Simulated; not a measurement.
# Atomic motion in the optical modes of MgCo₃C

MgCo₃C, cubic, space group Pm3̄m (No. 221); a = 3.728 Å. Drawn is one of the zone-centre modes. The arrows give direction and relative size of each atom's displacement. Modes computed with PBEsol by linear response (a plane-wave cutoff of 420 eV and 12 × 12 × 12 k-points), at the computed lattice constants.

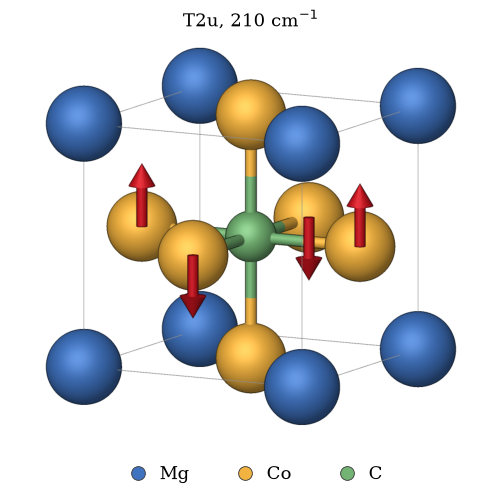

The T2u mode at 210 cm⁻¹ is threefold, so the motion can also point elsewhere; in it only Co atoms move.

The structure is taken as given: this run doesn't tell whether it is the form that the compound takes at room conditions. The run is spin-polarised and ferromagnetic; other magnetic orders weren't compared here.

Cost of the run (DFPT phonons, PBEsol, spin-polarised, MgCo3C, 5 atoms, k-mesh 12×12×12, cutoff 420 eV): 2.9 min of wall time on 4 threads of Arm Neoverse V2, shared host.
